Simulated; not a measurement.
Given this structure:

```xyz
12
Lattice="2.4402 0.0000 0.0000 -1.2201 2.1133 0.0000 0.0000 0.0000 17.5836" Properties=species:S:1:pos:R:3 pbc="T T T"
C     0.0000    1.4088   13.1457
C     0.0000    0.0000   16.1603
C     0.0000    1.4088   16.1576
C     0.0000    0.0000   13.1483
C     0.0000    0.0000    1.4233
C     1.2201    0.7044    4.4379
C     0.0000    0.0000    4.4353
C     1.2201    0.7044    1.4259
C     1.2201    0.7044    7.2845
C     0.0000    1.4088   10.2991
C     1.2201    0.7044   10.2964
C     0.0000    1.4088    7.2871
```

Q: Interpret the file: composition, symmetry and coordination.

A: The element is carbon. The lattice is rhombohedral (trigonal R) and the space group R-3m (No. 166). The cell holds twelve atoms. C is linked to three C in a trigonal planar arrangement at 1.41 Å. The bonds build C layers parallel to (001).

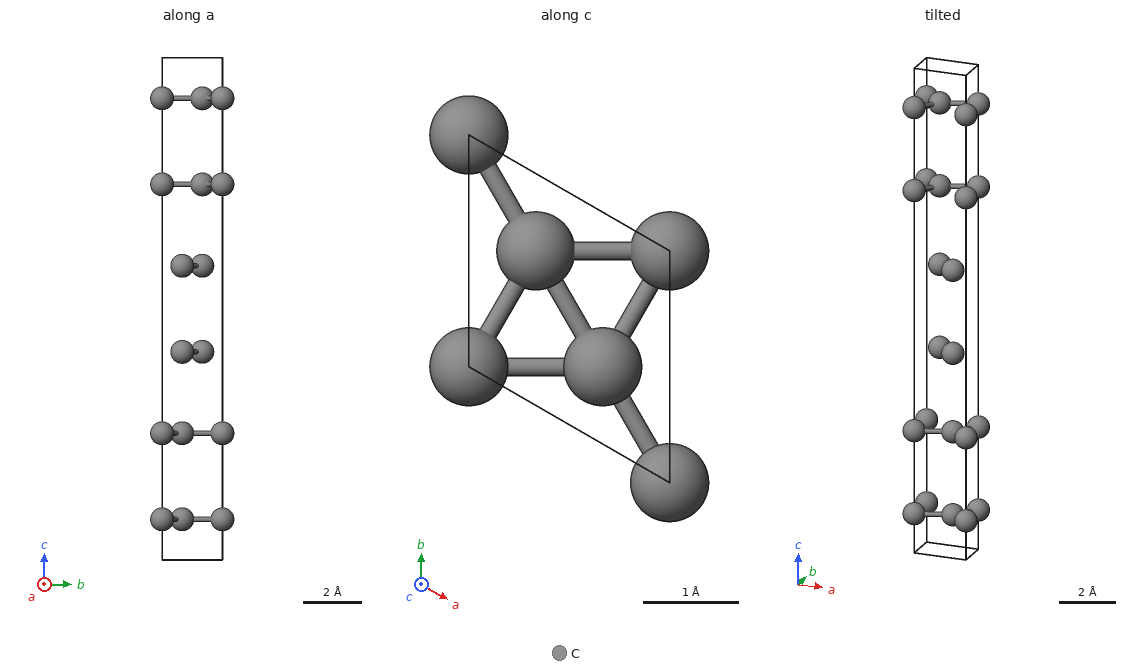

This ball-and-stick model is shown along the a axis, along the c axis and slightly off an axis. The parallelepiped is the conventional unit cell. Colours: carbon grey.

Its origin is a structure as deposited in the Crystallography Open Database. It was relaxed with the program, DFT PBE+D3(BJ), scalar-relativistic, plane waves, PAW under a constraint or pressure on the cell, so some stress remains.

At this level of theory the cell isn't at rest (compressed, at 15 GPa), so its distances can differ from those at equilibrium, the more so the softer the solid.

Run time: the PBE+D3(BJ) cell relaxation behind this (4 atoms in its input) took 51 s (wall time) on one thread of AMD EPYC 9R45 (Zen 5), with a peak memory of 0.56 GiB. Launch command: `dft run input.yaml --threads 1 --pin off --max-ram 3072MiB --backend cpu --events-out ev --progress --plain --runs-dir out`. The host was shared, so the time is rough. The program was a development build.
